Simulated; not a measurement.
# Geometry relaxation of Ge6Cl (part 1 of 2)

- system: Ge6Cl (slab, 7 atoms in the cell)
- method: DFT PBE, scalar-relativistic, plane waves, PAW, PAW set soft_1, no spin polarisation

The structure derives from an entry of the Crystallography Open Database. The input holds or restrains some coordinates. Forces given for the steps count only the free coordinates. Figures and captions count atoms from 1; the log counts them from 0 in places.

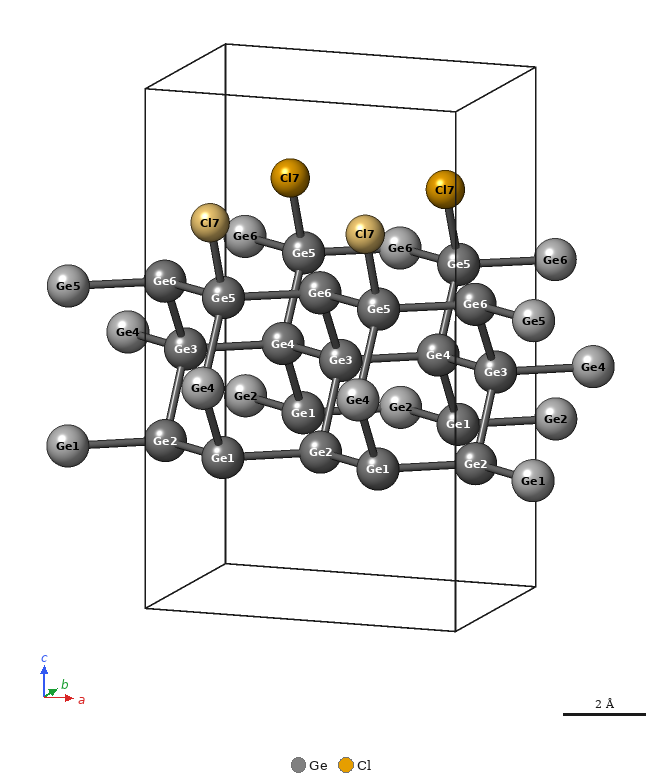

**Figure 1.** The starting structure (ball-and-stick view of the 2 × 1 repeat of the cell, with the vacuum cut short, seen slightly off an axis; neighbours outside the cell are drawn fainter; atoms are numbered from 1 in the order of the input). An atom can appear more than once, as a periodic image. Near neighbours in the periodic cell (some may lie outside the picture): Ge has 3 Ge at 2.45 to 2.49 Å; Ge has 4 Ge at 2.49 Å; Ge has 1 Cl at 2.29 Å and 3 Ge at 2.45 to 2.49 Å; Cl has 1 Ge at 2.29 Å.

**Input file**
```yaml
crystal:
  lattice:
    - [4.0740542216, 0.0, 0.0]
    - [0.0, 5.761582734, 0.0]
    - [0.0, 0.0, 19.5242196567]
  atoms:
    - { symbol: Ge, position: [0.5, 0.0, 0.204873745] }
    - { symbol: Ge, position: [0.0, 0.25, 0.204873745] }
    - { symbol: Ge, position: [0.0, 0.500515658, 0.3087424243] }
    - { symbol: Ge, position: [0.5, 0.749484342, 0.3087424243] }
    - { symbol: Ge, position: [0.5, 0.0069199668, 0.410987983] }
    - { symbol: Ge, position: [0.0, 0.2430800332, 0.410987983] }
    - { symbol: Cl, position: [0.5, 0.8402533001, 0.517200486] }
basis:
  ecutwfc: 420
kpoints:
  mp_grid: { grid: [7, 5, 1] }
hamiltonian:
  xc: pbe
  pseudopotentials: { kind: paw, paw: { folder: soft_1 } }
scf:
  occupations: { method: gaussian, width: 0.1 }
output:
  forces: true
  eigenvalues: true
relax:
  adjacent_minimum: "off"
  f_tol: 0.025
  max_steps: 16
  constraints: [{ sites: [0, 1, 2, 3, 4, 5] }, { sites: [6], fix: xy }]
efield:
  axis: 3
  dipole_correction: true
  ramp_width: 0.04
```

Hardware: 4 threads of Arm Neoverse N1, 98 GiB of memory available, shared host.

Launch command:
```bash
dft run input.yaml --threads 4 --pin off --max-ram 12288MiB --backend cpu --events-out ev --progress --plain --runs-dir out
```

**The program's output**
```
Engine: dft, aarch64-unknown-linux-gnu
Pseudopotentials: kind: paw
Pseudopotential: Ge, paw, valence charge 14, recommended cutoff 420 eV (normal), [file]
Pseudopotential: Cl, paw, valence charge 7, recommended cutoff 420 eV (normal), [file]
Functional definition: PBE
  parameter kappa = 0.804
  parameter beta = 0.06672455060314922
  exchange = pbe_x(kappa = kappa, mu = beta*pi^2/3)
  correlation = pbe_c(beta = beta)
Crystal: 7 atoms, lattice volume = 458.292 Å³
Basis set: ecut = 420 eV, 8999 PW (Γ), exchange–correlation on 60×80×270 points (8 copies of the dense FFT grid, shifted against one another)
Bands: 55, of which v1, the nominal top of the filled ones, is band 46 counted from 1 (45 counted from 0)
Symmetry: 2 space group operations
Space group: Pm (ITA 6), of the structure as read, at distance tolerance 7.7e-5 Å
k-points: 12 of 35 (time reversal used)
Non-local potential: Ge, projectors of the file, l = 0: 2, l = 1: 2, l = 2: 3, l = 3: 1
Non-local potential: Cl, projectors of the file, l = 0: 2, l = 1: 2, l = 2: 1
PAW form: soft (Blöchl's): semilocal exchange-correlation on the pseudo side does not see the compensation charge
PAW one-centre angular grid: Ge, 590 points (default); XC on 64 Gauss nodes
PAW one-centre angular grid: Cl, 110 points (default); XC on 64 Gauss nodes
Initial density: superposition of atomic densities (neutral atoms: chi_scale 0, normalization atom)
Initial wavefunctions: pseudopotential atomic-orbital guess
Functional: x = pbe(κ = 0.804, μ = 0.2195149727645171), c = pbe(β = 0.06672455060314922)
iter 1 solved again at ethr=2.20e-3 eV; its pass at ethr=3.10e-3 eV (dr2=2.00e0 eV) is discarded
SCF iter   1: F=—  HF=-26848.523829 eV  |F-HF|=—  |Δ(HF+E_count)|=         —  Δρ=1.87e-2  dr2=2.01e0  ethr=2.20e-3  p=-0.000 e·Å  D=-2.55e-7 V/Å  ΔV_dip=0.00 eV  dr2_dipole=1.42e-1  V_vac-E_F(+/−)=5.78/5.78 eV  ⟨swp⟩=1.0  Hψ=3402  notcnv=0
efield: sawtooth ramp at fractional position 0.8410 (placed from the atoms, in the widest stretch of the axis that holds none; the zero of the levels goes with the place), width 0.0400; the density the first Hamiltonian is built on has a dipole p = -0.000 e·Å; the dipole correction subtracts the counter field D = -2.55e-7 V/Å, which shifts the + side's vacuum level by +0.00 eV against the − side's; the planar-averaged density in the ramp window peaks in size at 8.6e-7 e/Å³
preconditioner: auto → LDOS  [insulator: Δε(μ)=0.101 eV  Ē_g=21.031 eV  σ=0.100 eV  W_gap=0.52  n_scr=72 (ndim 8)  ℏωp=16.5 eV  f_vac=0.564  D(μ)=2.43/eV (n_scr^D=6)  ε∞_Penn≈1.6  β→1.0]
SCF iter   2: F=—  HF=-26848.325031 eV  |F-HF|=—  |Δ(HF+E_count)|=   1.99e-1  Δρ=9.88e-3  dr2=9.63e-1  ethr=2.20e-3  p=-0.158 e·Å  D=-6.25e-2 V/Å  ΔV_dip=1.22 eV  dr2_dipole=1.16e-3  V_vac-E_F(+/−)=6.10/4.88 eV  ⟨swp⟩=4.0  Hψ=1342  notcnv=0  defer=6
SCF iter   3: F=—  HF=-26848.127935 eV  |F-HF|=—  |Δ(HF+E_count)|=   1.97e-1  Δρ=2.85e-3  dr2=1.13e-1  ethr=1.06e-3  p=-0.143 e·Å  D=-5.64e-2 V/Å  ΔV_dip=1.10 eV  dr2_dipole=3.45e-3  V_vac-E_F(+/−)=5.97/4.87 eV  ⟨swp⟩=3.0  Hψ=1052  notcnv=0  defer=34
SCF iter   4: F=—  HF=-26848.109622 eV  |F-HF|=—  |Δ(HF+E_count)|=   1.83e-2  Δρ=9.75e-4  dr2=1.21e-2  ethr=1.24e-4  p=-0.156 e·Å  D=-6.17e-2 V/Å  ΔV_dip=1.21 eV  dr2_dipole=2.49e-3  V_vac-E_F(+/−)=5.95/4.74 eV  ⟨swp⟩=2.0  Hψ=909  notcnv=0  defer=36
SCF iter   5: F=—  HF=-26848.108054 eV  |F-HF|=—  |Δ(HF+E_count)|=   1.57e-3  Δρ=3.45e-4  dr2=1.74e-3  ethr=1.33e-5  p=-0.164 e·Å  D=-6.47e-2 V/Å  ΔV_dip=1.26 eV  dr2_dipole=1.05e-5  V_vac-E_F(+/−)=5.93/4.67 eV  ⟨swp⟩=2.0  Hψ=840  notcnv=0  defer=36
SCF iter   6: F=—  HF=-26848.108038 eV  |F-HF|=—  |Δ(HF+E_count)|=   1.57e-5  Δρ=1.74e-4  dr2=3.09e-4  ethr=1.92e-6  p=-0.168 e·Å  D=-6.64e-2 V/Å  ΔV_dip=1.30 eV  dr2_dipole=1.35e-5  V_vac-E_F(+/−)=5.92/4.62 eV  ⟨swp⟩=2.0  Hψ=756  notcnv=0  defer=36
SCF iter   7: F=—  HF=-26848.107998 eV  |F-HF|=—  |Δ(HF+E_count)|=   3.96e-5  Δρ=7.09e-5  dr2=7.09e-5  ethr=3.39e-7  p=-0.172 e·Å  D=-6.80e-2 V/Å  ΔV_dip=1.33 eV  dr2_dipole=7.22e-6  V_vac-E_F(+/−)=5.93/4.60 eV  ⟨swp⟩=2.0  Hψ=1173  notcnv=0  defer=36
SCF iter   8: F=-26848.107990 eV  HF=-26848.107992 eV  |F-HF|=2.32e-6  |Δ(HF+E_count)|=   6.34e-6  Δρ=2.09e-5  dr2=5.30e-6  ethr=1.72e-8  p=-0.173 e·Å  D=-6.81e-2 V/Å  ΔV_dip=1.33 eV  dr2_dipole=1.84e-7  V_vac-E_F(+/−)=5.92/4.59 eV  ⟨swp⟩=14.7  Hψ=3027  notcnv=0
SCF 1 converged in 8 iterations: F = -26848.107990 eV  dr2 = 5.30e-6
  greatest PAW one-centre occupation: 0.998 electrons in one spin orbital (limit 2), on the Ge atom at site 4 (counted from 0), in its partial waves of l = 2
relax step   1: F+E_penalty+E_count = -26848.10798979 eV  Δ(F+E_penalty+E_count) = +0.000e0 eV  max|allowed force component| = 7.218e-1 eV/Å  Δτ_max = 0.0000 Å  (8 SCF iters, dr2 threshold 1.56e-5 eV, accepted)
Initial density: handed on by an earlier stage of this run
Initial wavefunctions: those handed on with the density
iter 1 solved again at ethr=2.07e-5 eV; its pass at ethr=3.10e-3 eV (dr2=1.88e-2 eV) is discarded
SCF iter   1: F=—  HF=-26848.142621 eV  |F-HF|=—  |Δ(HF+E_count)|=         —  Δρ=1.44e-3  dr2=2.07e-2  ethr=2.07e-5  p=-0.173 e·Å  D=-6.81e-2 V/Å  ΔV_dip=1.33 eV  dr2_dipole=5.37e-3  V_vac-E_F(+/−)=5.91/4.58 eV  ⟨swp⟩=2.0  Hψ=1832  notcnv=0  defer=36
efield: sawtooth ramp at fractional position 0.8410 (handed on by an earlier solve), width 0.0400; the density the first Hamiltonian is built on has a dipole p = -0.173 e·Å; the dipole correction subtracts the counter field D = -6.81e-2 V/Å, which shifts the + side's vacuum level by +1.33 eV against the − side's; the planar-averaged density in the ramp window peaks in size at 1.6e-6 e/Å³
preconditioner: auto → LDOS  [metal: Δε(μ)=0.057 eV  Ē_g=21.073 eV  σ=0.100 eV  W_gap=0.31  n_scr=72 (ndim 8)  ℏωp=16.5 eV  f_vac=0.580  D(μ)=3.71/eV (n_scr^D=12)  β→1.0]
SCF iter   2: F=—  HF=-26848.142240 eV  |F-HF|=—  |Δ(HF+E_count)|=   3.81e-4  Δρ=1.30e-3  dr2=1.56e-2  ethr=2.07e-5  p=-0.135 e·Å  D=-5.32e-2 V/Å  ΔV_dip=1.04 eV  dr2_dipole=5.48e-4  V_vac-E_F(+/−)=5.63/4.59 eV  ⟨swp⟩=3.0  Hψ=893  notcnv=0  defer=36
SCF iter   3: F=—  HF=-26848.137413 eV  |F-HF|=—  |Δ(HF+E_count)|=   4.83e-3  Δρ=1.29e-4  dr2=1.62e-4  ethr=1.71e-5  p=-0.149 e·Å  D=-5.88e-2 V/Å  ΔV_dip=1.15 eV  dr2_dipole=6.42e-5  V_vac-E_F(+/−)=5.74/4.59 eV  ⟨swp⟩=2.2  Hψ=808  notcnv=0  defer=36
SCF iter   4: F=-26848.137406 eV  HF=-26848.137413 eV  |F-HF|=6.71e-6  |Δ(HF+E_count)|=   3.49e-7  Δρ=3.41e-5  dr2=1.10e-5  ethr=3.58e-8  p=-0.147 e·Å  D=-5.81e-2 V/Å  ΔV_dip=1.13 eV  dr2_dipole=7.83e-7  V_vac-E_F(+/−)=5.72/4.59 eV  ⟨swp⟩=12.2  Hψ=3574  notcnv=0
SCF 2 converged in 4 iterations: F = -26848.137406 eV  dr2 = 1.10e-5
relax step   2: F+E_penalty+E_count = -26848.13740629 eV  Δ(F+E_penalty+E_count) = -2.942e-2 eV  max|allowed force component| = 2.165e-1 eV/Å  Δτ_max = 0.0615 Å  (4 SCF iters, dr2 threshold 3.26e-5 eV, accepted)
SCF iter   1: F=—  HF=-26848.140696 eV  |F-HF|=—  |Δ(HF+E_count)|=         —  Δρ=5.73e-4  dr2=3.34e-3  ethr=3.59e-5  p=-0.147 e·Å  D=-5.81e-2 V/Å  ΔV_dip=1.13 eV  dr2_dipole=8.70e-4  V_vac-E_F(+/−)=5.72/4.59 eV  ⟨swp⟩=2.0  Hψ=1128  notcnv=0  defer=34
efield: sawtooth ramp at fractional position 0.8410 (handed on by an earlier solve), width 0.0400; the density the first Hamiltonian is built on has a dipole p = -0.147 e·Å; the dipole correction subtracts the counter field D = -5.81e-2 V/Å, which shifts the + side's vacuum level by +1.13 eV against the − side's; the planar-averaged density in the ramp window peaks in size at 1.7e-6 e/Å³
preconditioner: auto → LDOS  [metal: Δε(μ)=0.056 eV  Ē_g=21.086 eV  σ=0.100 eV  W_gap=0.31  n_scr=72 (ndim 8)  ℏωp=16.5 eV  f_vac=0.581  D(μ)=3.81/eV (n_scr^D=12)  β→1.0]
SCF iter   2: F=—  HF=-26848.140542 eV  |F-HF|=—  |Δ(HF+E_count)|=   1.54e-4  Δρ=4.97e-4  dr2=2.26e-3  ethr=3.67e-6  p=-0.132 e·Å  D=-5.21e-2 V/Å  ΔV_dip=1.02 eV  dr2_dipole=6.82e-5  V_vac-E_F(+/−)=5.61/4.59 eV  ⟨swp⟩=3.0  Hψ=1011  notcnv=0  defer=34
SCF iter   3: F=—  HF=-26848.139849 eV  |F-HF|=—  |Δ(HF+E_count)|=   6.93e-4  Δρ=7.34e-5  dr2=5.20e-5  ethr=2.48e-6  p=-0.138 e·Å  D=-5.44e-2 V/Å  ΔV_dip=1.06 eV  dr2_dipole=1.76e-5  V_vac-E_F(+/−)=5.65/4.59 eV  ⟨swp⟩=2.7  Hψ=816  notcnv=0  defer=34
iter 4 did not close the SCF: its close was put off until two iterations running show no level that it waits for move by more than its bar (scf_convergence_deferred on its scf_iter line)
SCF iter   4: F=-26848.139841 eV  HF=-26848.139842 eV  |F-HF|=1.15e-6  |Δ(HF+E_count)|=   7.05e-6  Δρ=1.49e-5  dr2=2.12e-6  ethr=3.22e-9  p=-0.137 e·Å  D=-5.39e-2 V/Å  ΔV_dip=1.05 eV  dr2_dipole=2.85e-7  V_vac-E_F(+/−)=5.64/4.59 eV  ⟨swp⟩=10.8  Hψ=3397  notcnv=0
SCF iter   5: F=-26848.139842 eV  HF=-26848.139842 eV  |F-HF|=1.63e-7  |Δ(HF+E_count)|=   3.63e-8  Δρ=5.00e-6  dr2=3.18e-7  ethr=2.33e-9  p=-0.136 e·Å  D=-5.39e-2 V/Å  ΔV_dip=1.05 eV  dr2_dipole=7.50e-8  V_vac-E_F(+/−)=5.64/4.59 eV  ⟨swp⟩=5.1  Hψ=2292  notcnv=0
SCF 3 converged in 5 iterations: F = -26848.139842 eV  dr2 = 3.18e-7
relax step   3: F+E_penalty+E_count = -26848.13984162 eV  Δ(F+E_penalty+E_count) = -2.435e-3 eV  max|allowed force component| = 2.032e-2 eV/Å  Δτ_max = 0.0244 Å  (5 SCF iters, dr2 threshold 2.93e-6 eV, accepted)
iter 1 solved again at ethr=3.49e-10 eV; its pass at ethr=3.10e-3 eV (dr2=3.18e-7 eV) is discarded
SCF iter   1: F=—  HF=-26848.139896 eV  |F-HF|=—  |Δ(HF+E_count)|=         —  Δρ=5.02e-6  dr2=3.17e-7  ethr=3.49e-10  p=-0.136 e·Å  D=-5.39e-2 V/Å  ΔV_dip=1.05 eV  dr2_dipole=7.38e-8  V_vac-E_F(+/−)=5.64/4.59 eV  ⟨swp⟩=1.0  Hψ=1632  notcnv=0
efield: sawtooth ramp at fractional position 0.8410 (handed on by an earlier solve), width 0.0400; the density the first Hamiltonian is built on has a dipole p = -0.136 e·Å; the dipole correction subtracts the counter field D = -5.39e-2 V/Å, which shifts the + side's vacuum level by +1.05 eV against the − side's; the planar-averaged density in the ramp window peaks in size at 1.8e-6 e/Å³
preconditioner: auto → LDOS  [metal: Δε(μ)=0.055 eV  Ē_g=21.085 eV  σ=0.100 eV  W_gap=0.30  n_scr=72 (ndim 8)  ℏωp=16.5 eV  f_vac=0.581  D(μ)=3.84/eV (n_scr^D=12)  β→1.0]
SCF iter   2: F=-26848.139842 eV  HF=-26848.139842 eV  |F-HF|=6.40e-8  |Δ(HF+E_count)|=   5.40e-5  Δρ=2.78e-6  dr2=7.24e-8  ethr=1.10e-10  p=-0.136 e·Å  D=-5.39e-2 V/Å  ΔV_dip=1.05 eV  dr2_dipole=6.23e-10  V_vac-E_F(+/−)=5.64/4.59 eV  ⟨swp⟩=5.5  Hψ=2785  notcnv=0
SCF 4 converged in 2 iterations: F = -26848.139842 eV  dr2 = 7.24e-8
relax step   4: F+E_penalty+E_count = -26848.13984186 eV  Δ(F+E_penalty+E_count) = -2.396e-7 eV  max|allowed force component| = 2.020e-2 eV/Å  Δτ_max = 0.0000 Å  (2 SCF iters, accepted)
```

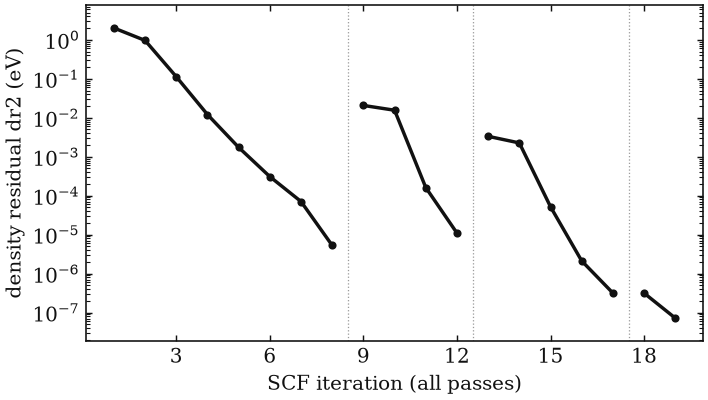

**Figure 2.** Convergence of the self-consistent field: density residual dr2 against the SCF iteration. The dotted lines part the SCF passes of the relaxation: geometry steps, rejected trials and re-solves on a re-selected basis. The passes take 8, 4, 5 and 2 iterations.

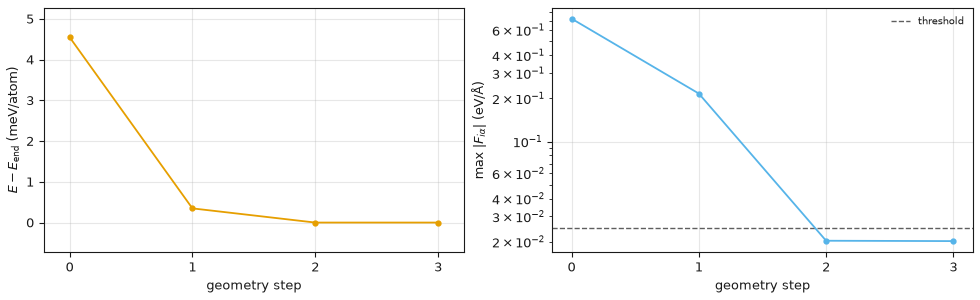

**Figure 3.** Progress of the restrained relaxation, step by step (the first geometry is step 0 here and step 1 in the log).

The PBE relaxation behind this (7 atoms in its input) needed 51 s of wall time on 4 threads of Arm Neoverse N1. The machine was shared, so the time is rough. The program was a development build.
